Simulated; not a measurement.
# CCl2FI: a spread of methods and bases

How do the results and run time of CCl2FI respond when the settings are drawn wide?

Method: the settings change from run to run; program: unnamed code, Gaussian basis.

### Step 1. The relaxed structure

The structure was relaxed beforehand with PBE0-D4 in a triple-zeta def2 set. I takes a core potential in def2 sets; no spin-orbit term is included.

SMILES `FC(Cl)(Cl)I`, 5 atoms, charge 0, spin multiplicity 1.

Atoms are counted from 1 here; the program's logs count them from 0.

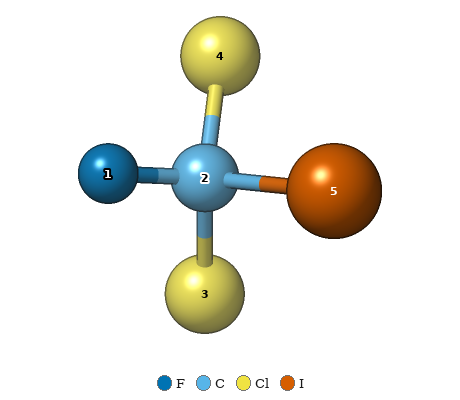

The geometry (colours as in the key); atoms are numbered from 1 in the order of the file.

### Step 2. PBE0-DH/def2-SVPD

Options: multiplicity 3.

Contents of in.yaml:

```yaml
crystal:
  periodic: [false, false, false]
  atoms:
    - {symbol: F, position_ang: [0.027136, 0.301833, 1.383038]}
    - {symbol: C, position_ang: [-0.034555, -0.049455, 0.096749]}
    - {symbol: Cl, position_ang: [0.549917, -1.698639, -0.061108]}
    - {symbol: Cl, position_ang: [-1.705293, 0.064103, -0.434359]}
    - {symbol: I, position_ang: [1.212694, 1.308559, -1.025721]}
basis:
  gaussian: {orbitals: def2-SVPD}
magnetization: {spin_polarized: true, initial_magnetization: 2}
hamiltonian: {xc: {name: PBE0-DH}}
output: {forces: true}
```

Command:

```console
$ dft run in.yaml --threads 4 --pin off --events-out ev --progress --plain --max-ram 10444MiB
```

Standard output (excerpt; [...] marks lines left out):

```text
Functional definition: PBE0-DH
  name "PBE0-DH"
  cite "Brémond & Adamo, J. Chem. Phys. 135, 024106 (2011) doi:10.1063/1.3604569"
  cite "Perdew, Burke & Ernzerhof, Phys. Rev. Lett. 77, 3865 (1996) doi:10.1103/PhysRevLett.77.3865"
[...]
1355 factors; integrals over basis functions are off by at most 1.2e-3 eV
[...]
mean field -36866.42592312 eV, -1354.8161637135 hartree, gradient 2.5e-6 eV, S^2 2.008228; 4 other end points of the search recorded, 0 dependent functions left out
16 core orbitals not correlated: weight in the atoms' cores, before any rotation towards them, 1.000 or more for the frozen orbitals, at most 0.000 for the correlated occupied ones
reference -36866.42595196 eV, -1354.8161647734 hartree; 22, 20 occupied and 94, 96 virtual orbitals, 1355 factors
second order -25.11466586 eV of doubles, -0.00000000 eV of singles
[...]
Total energy: -36869.56528519 eV, -1354.9315331418 hartree
Atom 0 at     0.027136     0.301833     1.383038 Å, force     0.018419     0.064437     0.193028 eV/Å
Atom 1 at    -0.034555    -0.049455     0.096749 Å, force    -2.723951    -2.959984     2.479235 eV/Å
Atom 2 at     0.549917    -1.698639    -0.061108 Å, force     0.289692    -0.292702    -0.023387 eV/Å
Atom 3 at    -1.705293     0.064103    -0.434359 Å, force    -0.338512     0.198323    -0.127359 eV/Å
Atom 4 at     1.212694     1.308559    -1.025721 Å, force     2.754352     2.989926    -2.521516 eV/Å
Dipole moment:     0.179734     0.191121    -0.183362 e Å
```

It took 16 s on 4 threads of Arm Neoverse V2, shared host; peak memory 0.84 GiB.

Largest force 4.784 eV/Å, dipole 1.54 D, ⟨S²⟩ 2.008.

### Step 3. RPBE/def2-SVP

This run has D4 dispersion, high accuracy.

Edit in.yaml of step 2 so:

```diff
@@ -9,5 +9,5 @@
 basis:
-  gaussian: {orbitals: def2-SVPD}
-magnetization: {spin_polarized: true, initial_magnetization: 2}
-hamiltonian: {xc: {name: PBE0-DH}}
+  gaussian: {orbitals: def2-SVP}
+hamiltonian: {xc: {name: RPBE}, dispersion: d4}
+accuracy: high
 output: {forces: true}
```

The command is unchanged.

Standard output (excerpt; [...] marks lines left out):

```text
Functional definition: RPBE
  name "RPBE"
  cite "Hammer, Hansen & Nørskov, Phys. Rev. B 59, 7413 (1999) doi:10.1103/PhysRevB.59.7413"
  cite "Perdew, Burke & Ernzerhof, Phys. Rev. Lett. 77, 3865 (1996) doi:10.1103/PhysRevLett.77.3865"
[...]
1978 factors; integrals over basis functions are off by at most 3.9e-9 eV
[...]
mean field -36887.13914189 eV, -1355.5773604636 hartree, gradient 3.3e-8 eV, S^2 0.000000; 0 other end points of the search recorded, 0 dependent functions left out
[...]
reference -36887.13914391 eV, -1355.5773605377 hartree; 37, 37 occupied and 53, 53 virtual orbitals, 1978 factors
Total energy: -36887.82731355 eV, -1355.6026503054 hartree
Atom 0 at     0.027136     0.301833     1.383038 Å, force     0.077843     0.259923     0.757201 eV/Å
Atom 1 at    -0.034555    -0.049455     0.096749 Å, force    -0.084757    -0.089732     0.088332 eV/Å
Atom 2 at     0.549917    -1.698639    -0.061108 Å, force     0.275601    -0.760112    -0.115485 eV/Å
Atom 3 at    -1.705293     0.064103    -0.434359 Å, force    -0.762785     0.051525    -0.287345 eV/Å
Atom 4 at     1.212694     1.308559    -1.025721 Å, force     0.494098     0.538396    -0.442702 eV/Å
Dipole moment:     0.021037     0.010973    -0.075284 e Å
```

Wall time 2.3 s (4 threads of Arm Neoverse V2, shared host).

Largest force 0.854 eV/Å, dipole 0.38 D.

### Step 4. B3LYP/def2-SVPD

This run has coordinates scaled by 1.25, D4 dispersion.

Contents of in.yaml:

```yaml
crystal:
  periodic: [false, false, false]
  atoms:
    - {symbol: F, position_ang: [0.033920, 0.377291, 1.728798]}
    - {symbol: C, position_ang: [-0.043194, -0.061819, 0.120937]}
    - {symbol: Cl, position_ang: [0.687396, -2.123299, -0.076385]}
    - {symbol: Cl, position_ang: [-2.131616, 0.080128, -0.542949]}
    - {symbol: I, position_ang: [1.515867, 1.635699, -1.282151]}
basis:
  gaussian: {orbitals: def2-SVPD}
hamiltonian: {xc: {name: B3LYP}, dispersion: d4}
```

The command is unchanged.

Standard output (excerpt; [...] marks lines left out):

```text
Functional definition: B3LYP
  name "B3LYP"
  cite "Stephens, Devlin, Chabalowski & Frisch, J. Phys. Chem. 98, 11623 (1994) doi:10.1021/j100096a001"
  cite "Becke, Phys. Rev. A 38, 3098 (1988) doi:10.1103/PhysRevA.38.3098"
  cite "Lee, Yang & Parr, Phys. Rev. B 37, 785 (1988) doi:10.1103/PhysRevB.37.785"
  cite "Vosko, Wilk & Nusair, Can. J. Phys. 58, 1200 (1980) doi:10.1139/p80-159"
[...]
1340 factors; their error is unknown
[...]
mean field -36887.81433118 eV, -1355.6021732124 hartree, gradient 3.8e-5 eV, S^2 0.000000; 0 other end points of the search recorded, 0 dependent functions left out
reference -36887.81461618 eV, -1355.6021836857 hartree; 37, 37 occupied and 95, 95 virtual orbitals, 1340 factors
Total energy: -36888.08183558 eV, -1355.6120038176 hartree
```

Wall time 1.4 s (4 threads of Arm Neoverse V2, shared host).

### Step 5. RPA/x2c-TZVPPall

Set apart from the defaults: a point charge of 2.00 e beside it, correlated electrons set to outside_noble_gas.

Contents of in.yaml:

```yaml
crystal:
  periodic: [false, false, false]
  atoms:
    - {symbol: F, position_ang: [0.027136, 0.301833, 1.383038]}
    - {symbol: C, position_ang: [-0.034555, -0.049455, 0.096749]}
    - {symbol: Cl, position_ang: [0.549917, -1.698639, -0.061108]}
    - {symbol: Cl, position_ang: [-1.705293, 0.064103, -0.434359]}
    - {symbol: I, position_ang: [1.212694, 1.308559, -1.025721]}
basis:
  gaussian: {orbitals: x2c-TZVPPall, point_charges: [{charge: 2.00, position_ang: [4.257, -0.778, -0.660]}]}
hamiltonian: {xc: {name: PBE}}
correlation: {method: rpa, electrons: outside_noble_gas}
```

Same command.

Standard output (excerpt; [...] marks lines left out):

```text
Functional definition: PBE
  name "PBE"
  cite "Perdew, Burke & Ernzerhof, Phys. Rev. Lett. 77, 3865 (1996) doi:10.1103/PhysRevLett.77.3865"
  parent pbe
[...]
1531 factors; integrals over basis functions are off by at most 5.6e-4 eV
[...]
mean field -222487.37712537 eV, -8176.2603019968 hartree, gradient 2.0e-6 eV, S^2 0.000000; 0 other end points of the search recorded, 0 dependent functions left out
35 core orbitals not correlated: weight in the atoms' cores, before any rotation towards them, 1.000 or more for the frozen orbitals, at most 0.000 for the correlated occupied ones
reference -222374.29085616 eV, -8172.1044582559 hartree; 16, 16 occupied and 155, 155 virtual orbitals, 1531 factors
Total energy: -222414.03971295 eV, -8173.5652018000 hartree
Relativity: scalar
```

Wall time 4.1 s (4 threads of Arm Neoverse V2, shared host); peak memory 0.49 GiB.

### Step 6. PBE0/def2-TZVPP

Options: high accuracy.

Edit in.yaml of step 5 so:

```diff
@@ -9,4 +9,5 @@
 basis:
-  gaussian: {orbitals: x2c-TZVPPall, point_charges: [{charge: 2.00, position_ang: [4.257, -0.778, -0.660]}]}
-hamiltonian: {xc: {name: PBE}}
-correlation: {method: rpa, electrons: outside_noble_gas}
+  gaussian: {orbitals: def2-TZVPP}
+hamiltonian: {xc: {name: PBE0}}
+accuracy: high
+output: {forces: true}
```

Launched as before.

Standard output (excerpt; [...] marks lines left out):

```text
Functional definition: PBE0
  name "PBE0"
  cite "Adamo & Barone, J. Chem. Phys. 110, 6158 (1999) doi:10.1063/1.478522"
  cite "Perdew, Burke & Ernzerhof, Phys. Rev. Lett. 77, 3865 (1996) doi:10.1103/PhysRevLett.77.3865"
  parent pbe
[...]
3286 factors; integrals over basis functions are off by at most 7.1e-9 eV
[...]
mean field -36890.33327482 eV, -1355.6947426837 hartree, gradient 9.8e-8 eV, S^2 0.000000; 0 other end points of the search recorded, 0 dependent functions left out
[...]
reference -36890.33327687 eV, -1355.6947427589 hartree; 37, 37 occupied and 159, 159 virtual orbitals, 3286 factors
Total energy: -36890.33327687 eV, -1355.6947427589 hartree
Atom 0 at     0.027136     0.301833     1.383038 Å, force    -0.000538     0.000290     0.004621 eV/Å
Atom 1 at    -0.034555    -0.049455     0.096749 Å, force    -0.000701    -0.000684     0.001007 eV/Å
Atom 2 at     0.549917    -1.698639    -0.061108 Å, force     0.002709    -0.012070     0.002099 eV/Å
Atom 3 at    -1.705293     0.064103    -0.434359 Å, force    -0.012539    -0.000152    -0.000425 eV/Å
Atom 4 at     1.212694     1.308559    -1.025721 Å, force     0.011069     0.012616    -0.007301 eV/Å
Dipole moment:     0.035677     0.022817    -0.107801 e Å
```

Run time: 9.5 s. Hardware: 4 threads of Arm Neoverse V2, shared host; peak memory 1.1 GiB.

Largest force 0.018 eV/Å, dipole 0.56 D.

### Step 7. BLYP/ANO-RCC-VTZP

Set apart from the defaults: finite nuclei, D3(BJ) with three-body dispersion, high accuracy.

Edit in.yaml of step 6 so:

```diff
@@ -9,5 +9,4 @@
 basis:
-  gaussian: {orbitals: def2-TZVPP}
-hamiltonian: {xc: {name: PBE0}}
+  gaussian: {orbitals: ANO-RCC-VTZP, nuclear_model: gaussian}
+hamiltonian: {xc: {name: BLYP}, dispersion: d3bjatm}
 accuracy: high
-output: {forces: true}
```

Launched as before.

Standard output:

```text
Functional definition: BLYP
  name "BLYP"
  cite "Becke, Phys. Rev. A 38, 3098 (1988) doi:10.1103/PhysRevA.38.3098"
  cite "Lee, Yang & Parr, Phys. Rev. B 37, 785 (1988) doi:10.1103/PhysRevB.37.785"
  parameter beta = 0.0042
  parameter a = 0.04918
  parameter b = 0.132
  parameter c = 0.2533
  parameter d = 0.349
  exchange = b88_x(beta = beta)
  correlation = lyp_c(a = a, b = b, c = c, d = d)
3543 factors; integrals over basis functions are off by at most 5.0e-9 eV
mean field evaluation 1: about -222506.0691 eV, gradient 2.9e1 eV
mean field evaluation 2: about -222500.0821 eV, gradient 6.4e1 eV
mean field evaluation 4: about -222507.5146 eV, gradient 3.0e0 eV
mean field evaluation 8: about -222507.5241 eV, gradient 4.0e-1 eV
mean field evaluation 16: about -222507.5245 eV, gradient 4.0e-5 eV
mean field -222507.52451100 eV, -8177.0007047622 hartree, gradient 9.9e-8 eV, S^2 0.000000; 0 other end points of the search recorded, 0 dependent functions left out
reference -222507.52455906 eV, -8177.0007065284 hartree; 51, 51 occupied and 145, 145 virtual orbitals, 3543 factors
Total energy: -222507.95167098 eV, -8177.0164026020 hartree
Relativity: scalar
```

Wall time 65 s (4 threads of Arm Neoverse V2, shared host); peak memory 1.1 GiB.

### Step 8. HF/ANO-RCC-VTZP

Edit in.yaml of step 7 so:

```diff
@@ -9,4 +9,4 @@
 basis:
-  gaussian: {orbitals: ANO-RCC-VTZP, nuclear_model: gaussian}
-hamiltonian: {xc: {name: BLYP}, dispersion: d3bjatm}
-accuracy: high
+  gaussian: {orbitals: ANO-RCC-VTZP}
+hamiltonian: {xc: {name: HF}}
+output: {forces: true}
```

The command is unchanged.

Standard output (excerpt; [...] marks lines left out):

```text
Functional definition: HF
  name "HF"
  cite "Fock, Z. Phys. 61, 126 (1930) doi:10.1007/BF01340294"
  parent pbe
[...]
1388 factors; integrals over basis functions are off by at most 9.4e-4 eV
[...]
mean field -222370.42243651 eV, -8171.9622964560 hartree, gradient 4.3e-5 eV, S^2 0.000000; 0 other end points of the search recorded, 0 dependent functions left out
[...]
reference -222370.42243651 eV, -8171.9622964560 hartree; 51, 51 occupied and 145, 145 virtual orbitals, 1388 factors
Total energy: -222370.42243651 eV, -8171.9622964560 hartree
Relativity: scalar
Atom 0 at     0.027136     0.301833     1.383038 Å, force    -0.081951    -0.268691    -0.773786 eV/Å
Atom 1 at    -0.034555    -0.049455     0.096749 Å, force     0.179365     0.327921     0.464929 eV/Å
Atom 2 at     0.549917    -1.698639    -0.061108 Å, force    -0.043931     0.020076     0.096239 eV/Å
Atom 3 at    -1.705293     0.064103    -0.434359 Å, force     0.009409    -0.021617     0.105067 eV/Å
Atom 4 at     1.212694     1.308559    -1.025721 Å, force    -0.062892    -0.057689     0.107552 eV/Å
Dipole moment:     0.059077     0.042736    -0.155119 e Å
```

It took 11 s on 4 threads of Arm Neoverse V2, shared host; peak memory 0.7 GiB.

Largest force 0.823 eV/Å, dipole 0.82 D.

### Step 9. wB97/ANO-RCC-VTZP

Options: multiplicity 3, a point charge of 2.00 e beside it.

Edit in.yaml of step 8 so:

```diff
@@ -9,4 +9,4 @@
 basis:
-  gaussian: {orbitals: ANO-RCC-VTZP}
-hamiltonian: {xc: {name: HF}}
-output: {forces: true}
+  gaussian: {orbitals: ANO-RCC-VTZP, point_charges: [{charge: 2.00, position_ang: [5.649, 0.826, -0.774]}]}
+magnetization: {spin_polarized: true, initial_magnetization: 2}
+hamiltonian: {xc: {name: wB97}}
```

The command is unchanged.

Standard output (excerpt; [...] marks lines left out):

```text
Functional definition: wB97
  name "wB97"
  cite "Chai & Head-Gordon, J. Chem. Phys. 128, 084106 (2008) doi:10.1063/1.2834918"
  cite "Becke, J. Chem. Phys. 107, 8554 (1997) doi:10.1063/1.475007"
[...]
  # The coefficients of nought are those of the uniform gas.
[...]
      + integral(e_c_pw_opposite_spin*poly(b97_u_opposite, 1, cos1, cos2, cos3, cos4))
1680 factors; their error is unknown
357 factors; integrals over basis functions are off by at most 3.0e-5 eV
[...]
mean field -222522.60429995 eV, -8177.5548767846 hartree, gradient 4.4e-6 eV, S^2 2.008505; 4 other end points of the search recorded, 0 dependent functions left out
reference -222522.60428719 eV, -8177.5548763156 hartree; 52, 50 occupied and 144, 146 virtual orbitals, 1680 factors
Total energy: -222522.60428719 eV, -8177.5548763156 hartree
Relativity: scalar
```

It took 51 s on 4 threads of Arm Neoverse V2, shared host; peak memory 1.3 GiB.

⟨S²⟩ 2.009.

### Step 10. r2SCAN50/def2-TZVPD

Options: multiplicity 3, restricted open-shell orbitals, D4 dispersion, relativity set to scalar, high accuracy.

Edit in.yaml of step 9 so:

```diff
@@ -9,4 +9,6 @@
 basis:
-  gaussian: {orbitals: ANO-RCC-VTZP, point_charges: [{charge: 2.00, position_ang: [5.649, 0.826, -0.774]}]}
-magnetization: {spin_polarized: true, initial_magnetization: 2}
-hamiltonian: {xc: {name: wB97}}
+  gaussian: {orbitals: def2-TZVPD}
+magnetization: {spin_polarized: false, initial_magnetization: 2}
+hamiltonian: {xc: {name: r2SCAN50}, dispersion: d4, pseudopotentials: {relativity: scalar}}
+accuracy: high
+output: {forces: true}
```

Launched as before.

Standard output (excerpt; [...] marks lines left out):

```text
Functional definition: r2SCAN50
  name "r2SCAN50"
  cite "Bursch, Neugebauer, Ehlert & Grimme, J. Chem. Phys. 156, 134105 (2022) doi:10.1063/5.0086040"
  cite "Furness, Kaplan, Ning, Perdew & Sun, J. Phys. Chem. Lett. 11, 8208 (2020) doi:10.1021/acs.jpclett.0c02405"
  cite "Furness, Kaplan, Ning, Perdew & Sun, J. Phys. Chem. Lett. 11, 9248 (2020) doi:10.1021/acs.jpclett.0c03077"
  parent r2scan
[...]
3706 factors; integrals over basis functions are off by at most 3.8e-9 eV
[...]
mean field -36966.16663709 eV, -1358.4815673454 hartree, gradient 4.5e-8 eV, S^2 2.000000; 1 other end points of the search recorded, 0 dependent functions left out
[...]
reference -36966.16664333 eV, -1358.4815675746 hartree; 38, 36 occupied and 190, 192 virtual orbitals, 3706 factors
Total energy: -36966.22823779 eV, -1358.4838311293 hartree
Relativity: scalar
Atom 0 at     0.027136     0.301833     1.383038 Å, force    -0.017747    -0.080611    -0.273467 eV/Å
Atom 1 at    -0.034555    -0.049455     0.096749 Å, force    -2.744286    -2.963424     2.585853 eV/Å
Atom 2 at     0.549917    -1.698639    -0.061108 Å, force     0.128802     0.103198     0.025229 eV/Å
Atom 3 at    -1.705293     0.064103    -0.434359 Å, force     0.064940     0.153115     0.014659 eV/Å
Atom 4 at     1.212694     1.308559    -1.025721 Å, force     2.568292     2.787721    -2.352274 eV/Å
Dipole moment:     0.194720     0.207888    -0.194722 e Å
```

Wall time 64 s (4 threads of Arm Neoverse V2, shared host); peak memory 2.1 GiB.

Largest force 4.796 eV/Å, dipole 1.66 D.

### Step 11. All runs side by side

| level | charge | multiplicity | geometry | functions | energy (eV) | time |
| --- | --- | --- | --- | --- | --- | --- |
| PBE0-DH/def2-SVPD | 0 | 3 | relaxed | 132 | -36869.565 | 16 s |
| RPBE/def2-SVP | 0 | 1 | relaxed | 90 | -36887.827 | 2.3 s |
| B3LYP/def2-SVPD | 0 | 1 | scaled | 132 | -36888.082 | 1.4 s |
| RPA/x2c-TZVPPall | 0 | 1 | relaxed, point charge | 206 | -222414.040 | 4.1 s |
| PBE0/def2-TZVPP | 0 | 1 | relaxed | 196 | -36890.333 | 9.5 s |
| BLYP/ANO-RCC-VTZP | 0 | 1 | relaxed | 196 | -222507.952 | 65 s |
| HF/ANO-RCC-VTZP | 0 | 1 | relaxed | 196 | -222370.422 | 11 s |
| wB97/ANO-RCC-VTZP | 0 | 3 | relaxed, point charge | 196 | -222522.604 | 51 s |
| r2SCAN50/def2-TZVPD | 0 | 3 | relaxed | 228 | -36966.228 | 64 s |

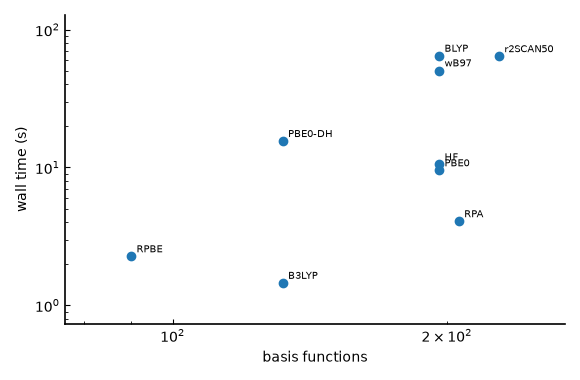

Wall time against the number of basis functions (shared host).

### Step 12. Results

| quantity | value |
| --- | --- |
| runs | 9 |
| quickest | B3LYP/def2-SVPD, 1.4 s |
| slowest | BLYP/ANO-RCC-VTZP, 65 s |
| spread of total energies, same state and geometry | 185620.1 eV |
| dipole, same state and geometry | 0.38 to 0.82 D |

In words: BLYP/ANO-RCC-VTZP took 44 times as long as B3LYP/def2-SVPD. The jobs differ in tasks and options as well as level. Total energies at one charge and spin differ by 185620 eV between levels, so only differences within one level mean anything. Some of these runs are scalar-relativistic and others not, which shifts the totals of all-electron atoms past neon by eV; core potentials, where a basis has them, take the core out of the total altogether. At the PBE0-D4/def2-TZVP geometry and in the same state, runs without warnings or point charges leave forces up to 0.85 eV/Å (RPBE/def2-SVP). At that geometry and state the dipole changes by 117 % between the lowest and highest value.
